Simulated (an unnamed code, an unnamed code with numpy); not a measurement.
# CdF2: Seebeck coefficient, 900 K against p-type doping, fitted and tested on a withheld row

System: CdF2, 1 Cd and 2 F in the cell, space group Fm-3m. Cell as run: a = 3.746, b = 3.746, c = 3.746 Å, angles 60.0, 60.0, 60.0°, 3 atoms. From the study “Band extrema and thermoelectric coefficients of CdF2”.

Method: DFT LDA, scalar-relativistic, plane waves, PAW; PAW set soft_1 (unnamed code). Settings shared by all rows: cutoff 420 eV. Semilocal functionals usually give gaps that are too small, and light masses that are too light along with them. Spin–orbit coupling is left out, which can shift and split bands of the heavier elements.

Boltzmann transport in rigid bands with a constant relaxation time, without phonon drag. Mean of the diagonal.

Computed values, one withheld:

```
p-type doping (cm⁻³)  Seebeck coefficient, 900 K (μV/K)
            1.000e17                             1117.7
            1.000e18                              919.3
            3.000e18                              824.6
            1.000e19                                  ?
            3.000e19                              626.2
            1.000e20                              522.5
            3.000e20                              428.0
            1.000e21                              324.9
```

Q: Choose a law, fit it, and give the withheld Seebeck coefficient, 900 K (p-type doping = 1.000e19 cm⁻³).

**Law.** For a non-degenerate semiconductor the Seebeck coefficient moves by (k/e) ln 10 = 198 μV/K for each decade of carriers, a straight line in log10 n. Only rows with |S| over 200 μV/K (a picked bound, near the onset of degeneracy) and past any maximum of |S| are used. In symbols, S = c0 + c1 log10 n, with Seebeck coefficient, 900 K in μV/K.

**Fit.** Least squares on 7 rows: the means are 19.2044 for log10 n and 680.457 for the value; the sums about the means are Sxx = 12.39 and Sxy = -2456.55. So c1 = Sxy/Sxx = -198.268 and c0 = 680.457 − c1 × 19.2044 = 4488.07.

```
p-type doping (cm⁻³)  log10 n  computed      fit  computed − fit
            1.000e17       17    1117.7  1117.51            0.19
            1.000e18       18     919.3   919.25            0.05
            3.000e18   18.477     824.6   824.67           -0.07
            3.000e19   19.477     626.2   626.40           -0.20
            1.000e20       20     522.5   522.71           -0.21
            3.000e20   20.477     428.0   428.14           -0.14
            1.000e21       21     324.9   324.44            0.46
```

The slope is -198 μV/K a decade, 100 % of the non-degenerate 198.

**Prediction.** At p-type doping = 1.000e19 cm⁻³, log10 n = 19, so the law predicts 720.98 μV/K. The computed value is 720.9 μV/K, 0.08 below the prediction (under 0.1 % of it). The row lies between fitted rows, so this is an interpolation. The miss is smaller than the rms residual of the fit, 0.23.

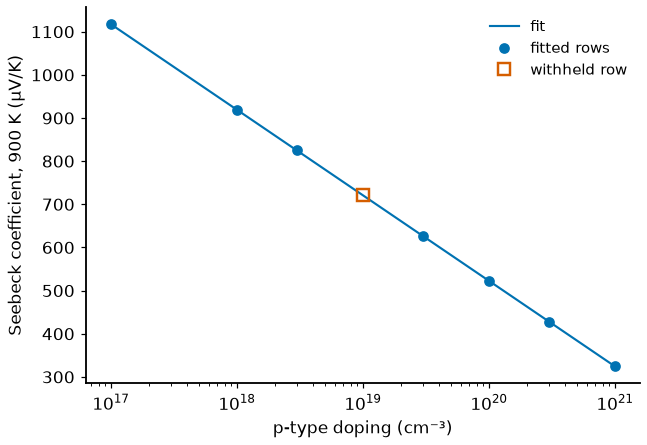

The rows, the fitted law and the withheld row.

Measured cost of this study's runs, whether or not they are used above (unnamed code, LDA, CdF2, 3 atoms, cutoff 420 eV), all on 4 threads of Arm Neoverse V1, shared host:

| run | k-mesh | dense mesh | runs | wall time |
| --- | --- | --- | --- | --- |
| SCF | 6×6×6 | – | 1 | 1 s |
| cell relaxation | 8×8×8 | – | 2 | 1.1 to 2.8 s each |
| SCF, dense-mesh levels and bands, from a saved state | 8×8×8 | 14×14×14 | 1 | 1.5 s |
| SCF and states at listed k-points, from a saved state | 8×8×8 | – | 3 | 0.68 to 2.1 s each |

Each time is that of one step. Some steps read the files of earlier runs, which need not all be listed here.

[Launcher and loader lines and one remark on files are left out of these logs.]

[Logs are printed without paths, hosts, clocks, repeated set-up lines and the standing remarks that a program may print on its own settings, such as how far it seeks lower states.]

[Hosts, paths, dates, database ids (printed as entryN), source tags and the programs' standing remarks are cut or masked in the printed files.]
